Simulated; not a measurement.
# Cs2AgBiF6 (Fm-3m): the dielectric response by several routes

How strongly does Cs2AgBiF6 (Fm-3m) screen? Routes: perturbation theory, a sum over states and the RPA step of G0W0.

Main program and level: unnamed code; linear response on PBE, plane waves, PAW.

In doubt: one-shot GW on d or f shells is unsure (step 4), so the values of those runs are not to be relied on.

**1. The starting structure**

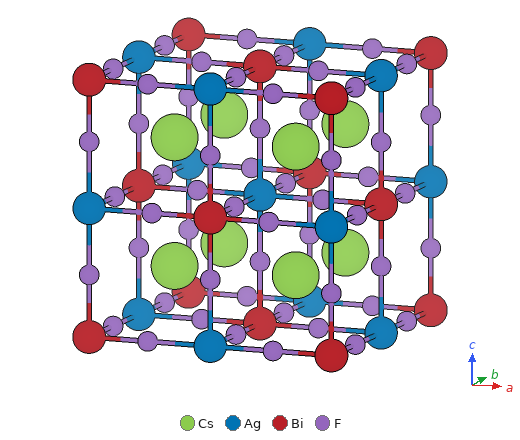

The cell as given, slightly off an axis (caesium green, silver blue, bismuth red, fluorine purple). This picture shows the conventional cell, with its axes. Some periodic images of atoms are drawn too.

The cell and positions are those that the Materials Project relaxed with its own functionals (PBE, PBE+U or r2SCAN), kept fixed. Spin-orbit coupling is left out unless a step names it.

**2. Response to a homogeneous field**

ε∞ sets how strongly the crystal screens. Perturbation theory gives it with local fields and without a sum over empty bands.

This step: dielectric response by perturbation theory, PBE, plane waves, PAW; PAW set soft_1.

File input.yaml:

```yaml
crystal:
  lattice:
    - [0.0, 4.6740694725, 4.6740694725]
    - [4.6740694725, 0.0, 4.6740694725]
    - [4.6740694725, 4.6740694725, 0.0]
  atoms:
    - { symbol: Cs, position: [0.75, 0.75, 0.75] }
    - { symbol: Cs, position: [0.25, 0.25, 0.25] }
    - { symbol: Ag, position: [0.5, 0.5, 0.5] }
    - { symbol: Bi, position: [0.0, 0.0, 0.0] }
    - { symbol: F, position: [0.75872864, 0.24127136, 0.24127136] }
    - { symbol: F, position: [0.24127136, 0.24127136, 0.75872864] }
    - { symbol: F, position: [0.24127136, 0.75872864, 0.75872864] }
    - { symbol: F, position: [0.24127136, 0.75872864, 0.24127136] }
    - { symbol: F, position: [0.75872864, 0.24127136, 0.75872864] }
    - { symbol: F, position: [0.75872864, 0.75872864, 0.24127136] }
kpoints:
  mp_grid: { grid: [4, 4, 4] }
hamiltonian:
  xc: pbe
  pseudopotentials: { kind: paw, paw: { folder: soft_1 } }
scf:
  occupations: { method: fixed }
dielectric: {}
```

On the command line:

```sh
dft run input.yaml --threads 2 --pin off --max-ram 92160MiB --backend cuda --events-out ev --progress --plain --runs-dir out --devices 1 --max-vram 13GiB
```

Numbers of over 12 decimals in the logs are rounded to 6 here.

The log of the run:

```text
GPUs: using 1 of 1 available (devices: 1).
Engine: dft, x86_64-unknown-linux-gnu
Pseudopotentials: kind: paw
Pseudopotential: Cs, paw, valence charge 9, recommended cutoff 420 eV (normal), soft_1/Cs.paw
Pseudopotential: Ag, paw, valence charge 19, recommended cutoff 420 eV (normal), soft_1/Ag.paw
Pseudopotential: Bi, paw, valence charge 15, recommended cutoff 420 eV (normal), soft_1/Bi.paw
Pseudopotential: F, paw, valence charge 7, recommended cutoff 420 eV (normal), soft_1/F.paw
Functional definition: PBE
  parameter kappa = 0.804
  parameter beta = 0.066725
  exchange = pbe_x(kappa = kappa, mu = beta*pi^2/3)
  correlation = pbe_c(beta = beta)
device memory: the entry about to start is reckoned to put 2.9 GiB on a device that reports 46.1 GiB free (of which the cap on the GPU budget leaves the run 13.0 GiB)
GPU FFT provider: cuFFT
GPU libraries: cuBLAS 13.8.2, cuFFT 12.4.0, cuSOLVER 12.3.4
Crystal: 10 atoms, lattice volume = 204.228 Å³
Basis set: ecut = 420 eV, 4015 PW (Γ), exchange–correlation on 90×90×90 points (8 copies of the dense FFT grid, shifted against one another)
Bands: 57, of which v1, the nominal top of the filled ones, is band 47 counted from 1 (46 counted from 0)
Symmetry: 48 space group operations
k-points: 13 of 64 (irreducible under 8 space group operations, time reversal used)
Non-local potential: Cs, projectors of the file, l = 0: 3, l = 1: 2, l = 2: 2, l = 3: 2
Non-local potential: Ag, projectors of the file, l = 0: 3, l = 1: 2, l = 2: 2, l = 3: 1
Non-local potential: Bi, projectors of the file, l = 0: 2, l = 1: 2, l = 2: 2, l = 3: 1
Non-local potential: F, projectors of the file, l = 0: 2, l = 1: 2, l = 2: 1
PAW form: soft (Blöchl's): semilocal exchange-correlation on the pseudo side does not see the compensation charge
PAW one-centre angular grid: Cs, 194 points (default); XC on 64 Gauss nodes
PAW one-centre angular grid: Ag, 590 points (default); XC on 64 Gauss nodes
PAW one-centre angular grid: Bi, 590 points (default); XC on 64 Gauss nodes
PAW one-centre angular grid: F, 110 points (default); XC on 64 Gauss nodes
Initial density: superposition of atomic densities (chi_scale 0.1, normalization cell, long waves kept (reshape's long-wave potential 0.01 eV rms))
Initial wavefunctions: pseudopotential atomic-orbital guess
GPU buffer pool allocated for 91125 grid points (all kernels)
GPU transforms: local potential and band sums: pruned to the plane-wave sphere, on 45×45×45
Functional: x = pbe(κ = 0.804, μ = 0.219515), c = pbe(β = 0.066725)
SCF iter   1: F=—  HF=-36200.991539 eV  |F-HF|=—  |Δ(HF+E_count)|=         —  Δρ=1.60e-1  dr2=4.74e1  ethr=3.10e-3  ⟨swp⟩=5.2  Hψ=2433  notcnv=0  defer=84
preconditioner: auto → Resta (q_TF=auto, 2.397 Å⁻¹)  ε∞=4.2  [insulator: Δε(μ)=1.100 eV  Ē_g=12.247 eV  n_scr=58 (ndim 8)  ℏωp=22.0 eV  f_vac=0.019  ε∞_Penn≈4.2]
SCF iter   2: F=—  HF=-36189.502773 eV  |F-HF|=—  |Δ(HF+E_count)|=    1.15e1  Δρ=6.26e-2  dr2=5.29e0  ethr=3.10e-3  ⟨swp⟩=4.0  Hψ=1894  notcnv=0  defer=90
SCF iter   3: F=—  HF=-36188.397615 eV  |F-HF|=—  |Δ(HF+E_count)|=    1.11e0  Δρ=1.77e-2  dr2=1.12e0  ethr=3.10e-3  ⟨swp⟩=2.0  Hψ=1427  notcnv=0  defer=75
SCF iter   4: F=—  HF=-36188.100535 eV  |F-HF|=—  |Δ(HF+E_count)|=   2.97e-1  Δρ=4.82e-3  dr2=1.02e-1  ethr=1.19e-3  ⟨swp⟩=2.7  Hψ=1294  notcnv=0  defer=98
SCF iter   5: F=—  HF=-36188.080572 eV  |F-HF|=—  |Δ(HF+E_count)|=   2.00e-2  Δρ=2.12e-3  dr2=1.13e-2  ethr=1.09e-4  ⟨swp⟩=3.1  Hψ=1229  notcnv=0  defer=97
SCF iter   6: F=—  HF=-36188.082756 eV  |F-HF|=—  |Δ(HF+E_count)|=   2.18e-3  Δρ=1.02e-3  dr2=1.56e-3  ethr=1.21e-5  ⟨swp⟩=3.0  Hψ=1459  notcnv=0  defer=97
SCF iter   7: F=—  HF=-36188.082768 eV  |F-HF|=—  |Δ(HF+E_count)|=   1.22e-5  Δρ=1.41e-4  dr2=3.83e-5  ethr=1.66e-6  ⟨swp⟩=2.0  Hψ=1305  notcnv=0  defer=97
SCF iter   8: F=—  HF=-36188.082558 eV  |F-HF|=—  |Δ(HF+E_count)|=   2.10e-4  Δρ=3.40e-5  dr2=3.08e-6  ethr=4.07e-8  ⟨swp⟩=2.0  Hψ=1285  notcnv=0  defer=88
SCF iter   9: F=—  HF=-36188.083477 eV  |F-HF|=—  |Δ(HF+E_count)|=   9.20e-4  Δρ=7.75e-6  dr2=1.51e-7  ethr=3.28e-9  ⟨swp⟩=2.0  Hψ=1308  notcnv=0  defer=74
SCF iter  10: F=—  HF=-36188.083477 eV  |F-HF|=—  |Δ(HF+E_count)|=   1.30e-7  Δρ=2.00e-6  dr2=1.14e-8  ethr=1.61e-10  ⟨swp⟩=2.0  Hψ=1233  notcnv=0  defer=74
SCF iter  11: F=—  HF=-36188.083477 eV  |F-HF|=—  |Δ(HF+E_count)|=   2.09e-8  Δρ=1.49e-6  dr2=2.61e-9  ethr=1.21e-11  ⟨swp⟩=2.0  Hψ=1180  notcnv=0  defer=74
SCF iter  12: F=—  HF=-36188.083477 eV  |F-HF|=—  |Δ(HF+E_count)|=  1.46e-10  Δρ=2.69e-7  dr2=1.29e-10  ethr=2.77e-12  ⟨swp⟩=2.0  Hψ=1159  notcnv=0  defer=74
SCF iter  13: F=-36188.083477 eV  HF=-36188.083477 eV  |F-HF|=1.46e-11  |Δ(HF+E_count)|=  2.33e-10  Δρ=4.59e-8  dr2=5.00e-12  ethr=1.00e-12  ⟨swp⟩=11.2  Hψ=2950  notcnv=0
SCF 1 converged in 13 iterations: F = -36188.083477 eV  dr2 = 5.00e-12
  greatest PAW one-centre occupation: 1.001 electrons in one spin orbital (limit 2), on the Ag atom at site 2 (counted from 0), in its partial waves of l = 0
the response reads at least the filled bands of the reference SCF and the lowest empty band at each k-point, and that SCF's band table does not vouch for those bands. The notice of the band table in this run's record says why
device memory: the entry about to start is reckoned to put 1.2 GiB on a device that reports 49.4 GiB free (of which the cap on the GPU budget leaves the run 13.0 GiB)
NSCF: frozen V_eff on 1 k-points
device memory: the entry about to start is reckoned to put 0.1 GiB (of the 0.1 GiB reckoned in all, the device holds 0.1 GiB already) on a device that reports 49.4 GiB free (of which the cap on the GPU budget leaves the run 13.0 GiB)
device memory: the entry about to start is reckoned to put 1.8 GiB (of the 1.8 GiB reckoned in all, the device holds 0.1 GiB already) on a device that reports 49.4 GiB free (of which the cap on the GPU budget leaves the run 12.9 GiB)
DFPT response loops at Γ: preconditioner auto → Resta (q_TF=auto, 2.397 Å⁻¹)  ε∞=4.7 (no band partly filled); β = 1.00, the filter's whole step (`scf.mixing.beta` (0.50) is not read by the response loops at its default; to damp them type it under 1.00, their step now; it binds the ground state too); Broyden in place of MSR1
SCF converged after 13 iterations
Free energy (F): -36188.083477 eV
Harris-Foulkes:  -36188.083477 eV  (|F-HF|=1.46e-11)
Internal energy: -36188.083477 eV  (E = F + TS)
E sigma→0 (E₀):  -36188.083477 eV
Fermi energy:    6.038876 eV
--- Per-component energies (eV) ---
  E_band       = -769.746977
  E_kinetic    = 2195.268521
  E_local      = -9608.451607  (includes V_loc(G=0)·N_el)
  E_nonlocal   = 1013.032684
  E_hartree    = 4038.257492
  E_xc         = -1135.227805
  E_vxc        = -1203.672055  (∫ρ·V_xc dr)
  E_paw        = -25966.932667  (= ΣΔE_a)
  E_vpaw       = -1242.444197  (= ΣTr[D̂ρ^β])
  E_aug_tail   = 0.004665  (compensation charges beyond the density's cutoff)
  E_ewald      = -6724.034761
  E_smearing   = -0.000000  (= −TS)
  E_closure    = -0.000000  (closes the sum)
  Σ components = -36188.083477   (vs F -36188.083477, Δ=0.00e0)
--- Band table (eV; the first three rows and the last of 13) ---
  k-point 0: bands = [... 43 lower, 4.5939, 4.5939, 5.4466, 5.4466, 9.4980, 9.4980, 9.4980, 9.8362, ... 6 higher]
  k-point 1: bands = [... 43 lower, 4.6071, 4.6071, 5.2928, 5.2928, 8.9659, 9.9148, 9.9148, 10.9494, ... 6 higher]
  k-point 2: bands = [... 43 lower, 4.6158, 4.6158, 5.1511, 5.1511, 8.7369, 10.4005, 10.4005, 11.7940, ... 6 higher]
  k-point 12: bands = [... 43 lower, 4.6228, 4.6599, 5.2412, 5.9385, 9.7010, 10.1401, 10.1401, 10.9003, ... 6 higher]
--- Dielectric response (ions clamped): 1 representative field direction + reference, on 13 of 64 k-points (Σ response iterations 10) ---
  k mesh reduced under 8 symmetry operations, with k and −k counted as one. Each operation leaves every solved perturbation unchanged. A smaller set is not considered because the run solves the response to a homogeneous field
  ε∞ (high-frequency dielectric tensor):
        2.934560    -0.000000    -0.000000
        0.000000     2.934560     0.000000
        0.000000     0.000000     2.934560
  Born effective charges Z* (e; rows j = field, columns β = displacement):
    site 0:
         1.34054   -0.00000   -0.00000
         0.00000    1.34054   -0.00000
        -0.00000   -0.00000    1.34054
    site 1:
         1.34054   -0.00000   -0.00000
         0.00000    1.34054   -0.00000
        -0.00000   -0.00000    1.34054
    site 2:
         1.52938   -0.00000   -0.00000
         0.00000    1.52938   -0.00000
        -0.00000   -0.00000    1.52938
    site 3:
         3.97250   -0.00000   -0.00000
         0.00000    3.97250   -0.00000
        -0.00000   -0.00000    3.97250
    site 4:
        -2.46807    0.00000   -0.00000
        -0.00000   -0.81171   -0.00000
         0.00000   -0.00000   -0.81171
    site 5:
        -0.81171   -0.00000   -0.00000
         0.00000   -0.81171    0.00000
        -0.00000   -0.00000   -2.46807
    site 6:
        -2.46807   -0.00000   -0.00000
         0.00000   -0.81171   -0.00000
         0.00000   -0.00000   -0.81171
    site 7:
        -0.81171   -0.00000   -0.00000
        -0.00000   -2.46807   -0.00000
        -0.00000   -0.00000   -0.81171
    site 8:
        -0.81171    0.00000   -0.00000
         0.00000   -2.46807   -0.00000
        -0.00000    0.00000   -0.81171
    site 9:
        -0.81171   -0.00000    0.00000
         0.00000   -0.81171    0.00000
         0.00000   -0.00000   -2.46807
  Z* charge neutrality: 2.241e-6 e pre-enforcement
  k-mesh period / interband length: 26.4 Å / 1.26 Å = 21.04 at k = (0.0000, -0.5000, -0.5000), direct gap 3.856 eV — 14 or more, which is no proof of convergence
```

Run time: 17 s. Hardware: 1 × NVIDIA H100 80GB HBM3 (shared by 6 runs) with 2 threads of AMD EPYC 7R13 (Zen 3), shared host; peak memory 1.5 GiB; 22 s of CPU time.

One over ε∞ averages 0.34, above the quarter of exact exchange in PBE0, which should therefore fall short.

High-frequency dielectric tensor:

```
2.93 0.00 0.00
0.00 2.93 0.00
0.00 0.00 2.93
```

Born effective charge (e), principal values of the symmetric part by kind of site:

| atom | atoms with these values | low | middle | high | mean |
| --- | --- | --- | --- | --- | --- |
| Cs1 | 2 | 1.34 | 1.34 | 1.34 | 1.34 |
| Ag3 | 1 | 1.53 | 1.53 | 1.53 | 1.53 |
| Bi4 | 1 | 3.97 | 3.97 | 3.97 | 3.97 |
| F5 | 6 | -2.47 | -0.81 | -0.81 | -1.36 |

In full for Ag3:

```
1.53 0.00 0.00
0.00 1.53 0.00
0.00 0.00 1.53
```

**3. Independent-particle spectrum**

The independent-particle spectrum shows where the oscillator strength lies, before excitons and local fields.

This step: independent-particle optics on PBE, plane waves, PAW; PAW set soft_1.

input.yaml, as its differences from that of step 2:

```diff
@@ -23,2 +23,4 @@
   occupations: { method: fixed }
-dielectric: {}
+  n_extra_bands: 139
+output:
+  optics: { e_range: [0, 25], de: 0.1, sigma: 0.2 }
```

The log of the run:

```text
[...]
GPUs: using 1 of 1 available (devices: 1).
[...]
GPU FFT provider: cuFFT
GPU libraries: cuBLAS 13.8.2, cuFFT 12.4.0, cuSOLVER 12.3.4
Crystal: 10 atoms, lattice volume = 204.228 Å³
Basis set: ecut = 420 eV, 4015 PW (Γ)
Bands: 186, of which v1, the nominal top of the filled ones, is band 47 counted from 1 (46 counted from 0)
Symmetry: 48 space group operations
[...]
k-points: 8 of 64
[...]
GPU buffer pool allocated for 91125 grid points (all kernels)
[...]
SCF iter   1: F=—  HF=-36200.995904 eV  |F-HF|=—  |Δ(HF+E_count)|=         —  Δρ=1.60e-1  dr2=4.78e1  ethr=3.10e-3  ⟨swp⟩=4.1  Hψ=5086  notcnv=0  defer=1080
[...]
SCF iter  12: F=-36188.083563 eV  HF=-36188.083563 eV  |F-HF|=1.46e-11  |Δ(HF+E_count)|=  1.46e-11  Δρ=4.11e-8  dr2=2.63e-12  ethr=1.00e-12  ⟨swp⟩=15.5  Hψ=14596  notcnv=0
SCF 1 converged in 12 iterations: F = -36188.083563 eV  dr2 = 2.63e-12
[...]
Optics k sum: 0 of 8 k-points
Optics k sum: 1 of 8 k-points
[...]
Optics k sum: 8 of 8 k-points
[...]
SCF converged after 12 iterations
Free energy (F): -36188.083563 eV
[...]
Internal energy: -36188.083563 eV  (E = F + TS)
E sigma→0 (E₀):  -36188.083563 eV
Fermi energy:    6.038921 eV
[...]
--- Band table (eV; the first three rows and the last of 8) ---
  k-point 0: bands = [... 43 lower, 4.5939, 4.5939, 5.4466, 5.4466, 9.4980, 9.4980, 9.4980, 9.8362, ... 135 higher]
  k-point 1: bands = [... 43 lower, 4.6071, 4.6071, 5.2929, 5.2929, 8.9659, 9.9147, 9.9147, 10.9494, ... 135 higher]
  k-point 2: bands = [... 43 lower, 4.6158, 4.6158, 5.1512, 5.1512, 8.7369, 10.4005, 10.4005, 11.7940, ... 135 higher]
  k-point 7: bands = [... 43 lower, 4.6228, 4.6600, 5.2412, 5.9386, 9.7010, 10.1401, 10.1401, 10.9003, ... 135 higher]
```

Wall time 24 s (1 × NVIDIA H100 80GB HBM3 (shared by 6 runs) with 2 threads); peak memory 1.9 GiB; 36 s of CPU time.

This step gave:

* ε∞ without local fields (xx, yy, zz): 3.223, 3.223, 3.223
* electrons in the f-sum (xx, yy, zz): 65.08, 65.08, 65.08
* bands in the explicit sum (the static value is completed to all bands): 186

The sum gives ε∞ = 3.22 without local fields.

The ε₂, xx=yy=zz has structure finer than the step of the table below, so its rows give means over 1 eV, whole bins alone (the curve runs from 0 to 25 eV). Peaks (eV: height): 3.6: 2.12, 4.5: 2.89, 7.5: 1.83, 8.5: 2.62, 11.7: 2.61, 13.6: 2.93, 15.1: 3.81.

Independent particles, no local fields, Gaussian width 0.2 eV. The ε₂, xx=yy=zz by photon energy; means over each step:

```csv
photon energy (eV),"ε₂, xx=yy=zz"
2,0
3,0.257
4,1.72
5,1.89
6,1.08
7,1.50
8,1.71
9,1.45
10,1.37
11,1.99
12,2.17
13,2.19
14,2.84
15,3.46
16,2.17
17,1.13
18,0.786
19,0.524
20,0.870
21,0.718
22,0.621
23,0.382
24,0.416
```

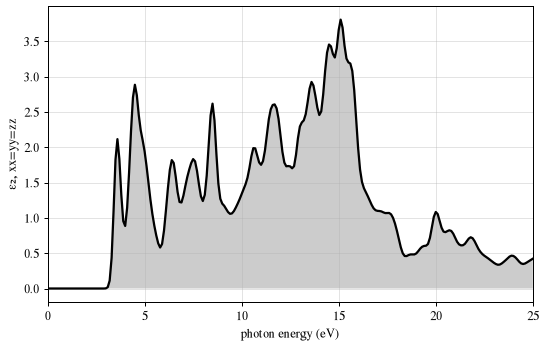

ε₂, xx=yy=zz against photon energy.

The loss function, xx=yy=zz has structure finer than the step of the table below, so its rows give means over 2 eV, whole bins alone (the curve runs from 0 to 25 eV). Peaks (eV: height): 18.4: 2.11, 22.3: 1.35.

Independent particles, no local fields, Gaussian width 0.2 eV. Table of loss function, xx=yy=zz by photon energy; means over each step:

| photon energy (eV) | loss function, xx=yy=zz |
| --- | --- |
| 2 | 3.2e-6 |
| 4 | 0.0995 |
| 6 | 0.149 |
| 8 | 0.198 |
| 10 | 0.175 |
| 12 | 0.236 |
| 14 | 0.248 |
| 16 | 0.476 |
| 18 | 1.26 |
| 20 | 0.875 |
| 22 | 1.16 |
| 24 | 0.679 |

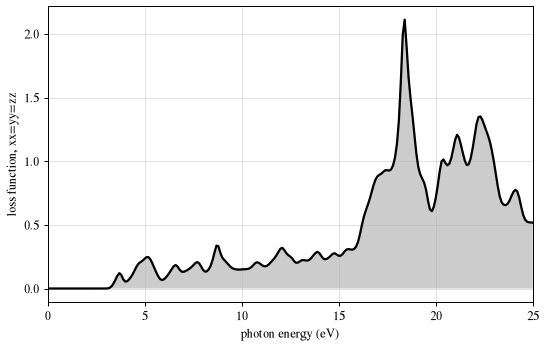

Loss function, xx=yy=zz against photon energy.

Independent particles, no local fields, Gaussian width 0.2 eV. Table of ε₁, xx=yy=zz by photon energy:

| photon energy (eV) | ε₁, xx=yy=zz |
| --- | --- |
| 0 | 3.17 |
| 1 | 3.22 |
| 2 | 3.41 |
| 3 | 4.06 |
| 4 | 3.93 |
| 5 | 2.13 |
| 6 | 3.26 |
| 7 | 2.89 |
| 8 | 2.60 |
| 9 | 1.87 |
| 10 | 2.67 |
| 11 | 2.49 |
| 12 | 1.49 |
| 13 | 2.34 |
| 14 | 1.67 |
| 15 | 0.919 |
| 16 | -1.20 |
| 17 | -0.194 |
| 18 | -0.230 |
| 19 | 0.471 |
| 20 | 0.592 |
| 21 | 0.314 |
| 22 | 0.332 |
| 23 | 0.484 |
| 24 | 0.629 |
| 25 | 0.799 |

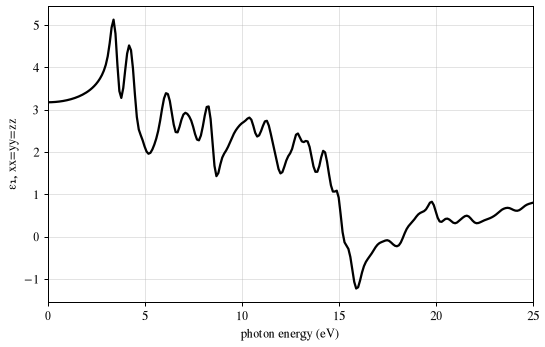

ε₁, xx=yy=zz against photon energy.

**4. RPA screening from the G0W0 run**

Now the one-shot GW correction: screening in the RPA, then the self-energy of the levels asked for. This step takes PAW set soft_1 files.

This step: G0W0 on PBE, plane waves, PAW; PAW set soft_1.

input.yaml, as its differences from that of step 3:

```diff
@@ -23,4 +23,7 @@
   occupations: { method: fixed }
-  n_extra_bands: 139
-output:
-  optics: { e_range: [0, 25], de: 0.1, sigma: 0.2 }
+gw:
+  n_empty_bands: 1027
+  ecut_chi: 170.0
+  qp_bands: [v3, c3]
+  qp_kpoints: band_edges
+  screening: { model: contour_deformation }
```

The log of the run:

```text
GPUs: using 1 of 1 available (devices: 1).
[...]
GPU FFT provider: cuFFT
GPU libraries: cuBLAS 13.8.2, cuFFT 12.4.0, cuSOLVER 12.3.4
Crystal: 10 atoms, lattice volume = 204.228 Å³
Basis set: ecut = 420 eV, 4015 PW (Γ)
Bands: 57, of which v1, the nominal top of the filled ones, is band 47 counted from 1 (46 counted from 0)
Symmetry: 48 space group operations
[...]
k-points: 8 of 64
[...]
1    46      5.2929   -35.3976     5.1215   -28.8040  0.7418     3.7512     3.8208  root
[...]
7    47      5.9386   -34.2551     4.4455   -28.5233  0.7583     4.6167     4.6523  root
     7    48      9.7010   -10.0802    -3.8052   -14.8124  0.8128    10.6416    10.6280  root
     7    49     10.1401   -11.4103    -3.2335   -15.6569  0.8134    11.1697    11.1532  root
     7    50     10.1401   -11.4103    -3.2335   -15.6569  0.8134    11.1697    11.1532  root
[key lines of the parts left out:]
SCF converged after 10 iterations
Free energy (F): -36188.083563 eV
Fermi energy:    6.038955 eV
```

Elapsed: 77 s, on 1 × NVIDIA H100 80GB HBM3 (shared by 6 runs) with 2 threads; peak memory 3.5 GiB.

This step gave:

```yaml
bands_summed: 1074
rpa_eps_infinity_on_this_mesh_eigenvalues: 2.814, 2.814, 2.814
plane_waves_in_the_screening_matrix: 965
g0w0_gap_on_the_mesh: 4.783 eV
k_of_the_valence_top: 0, -0.5, -0.5
k_of_the_conduction_bottom: 0, 0, -0.5
starting_gap_on_the_mesh: 2.698 eV
least_direct_g0w0_gap_on_the_computed_points: 5.721 eV
```

The gap on the mesh goes from 2.70 eV to 4.78 eV, a correction of +2.08 eV. Between the two edge states, bare exchange in place of the xc potential would open the gap by 10.05 eV, and correlation takes back 7.97 eV.

Mean over the mesh in bins of 0.25 1/Å. Static inverse dielectric function, diagonal against length of q+G:

```csv
length of q+G (Å⁻¹),"static inverse dielectric function, diagonal"
0.31,0.379
1.04,0.518
1.76,0.661
2.50,0.786
3.25,0.867
3.75,0.902
4.51,0.937
5.25,0.960
6.00,0.976
6.65,0.985
```

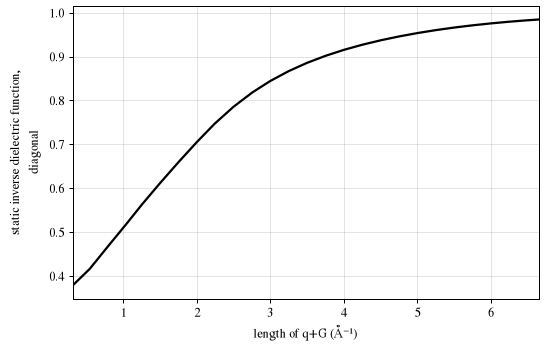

Static inverse dielectric function, diagonal, plotted against length of q+G.

**5. The values together**

Times are wall times on 1 × NVIDIA H100 80GB HBM3 (shared by 6 runs) with 2 threads of AMD EPYC 7R13 (Zen 3), shared host, good to a factor of about two.

```
                                          method   mesh  ε∞, low  middle  high  mean  time
perturbation theory (local fields and xc kernel)  4×4×4     2.93    2.93  2.93  2.93  17 s
               sum over states (no local fields)  4×4×4     3.22    3.22  3.22  3.22  24 s
           RPA with local fields, on the GW mesh  4×4×4     2.81    2.81  2.81  2.81  77 s
```

**6. What came out**

```
perturbation theory (local fields and xc kernel) : 2.93, 2.93, 2.93
sum over states (no local fields)                : 3.22, 3.22, 3.22
RPA with local fields, on the GW mesh            : 2.81, 2.81, 2.81
```

Mean Born effective charge: Cs1 1.34, Ag3 1.53, Bi4 3.97, F5 -1.36 e. Distinct peaks of the ε₂, xx=yy=zz stand at 4.5, 8.5, 11.7, 13.6 and 15.1 eV; the one at 15.1 eV is strongest. Distinct peaks of the loss function, xx=yy=zz stand at 18.4 and 22.3 eV; the one at 18.4 eV is strongest. The sum without local fields gives 3.22 in the mean against 2.93 by perturbation theory; local fields lower ε∞ and the xc kernel gives part of it back, though the sum also carries the error of its own mesh. The RPA values on the 4×4×4 mesh average 0.96 times those of perturbation theory (means 2.81 and 2.93). Without the xc kernel RPA should lie a little lower, as the mean does. Ions are clamped, so the lattice part of the static constant is not in these numbers.

[Paths, hosts, dates, memory and timing lines, banners, echoed tables and standing remarks are left out of the program output.]

[Logs are printed without paths, hosts, clocks, repeated set-up lines and the standing remarks that a program may print on its own settings, such as how far it seeks lower states.]

[Runs of the session that timed out or met a known fault of the program may be left out.]

[Cells called generated may have been cut or substituted from an entry of the Crystallography Open Database or the Materials Project.]

[Hosts, paths, dates, database ids (printed as entryN), source tags and the programs' standing remarks are cut or masked in the printed files.]
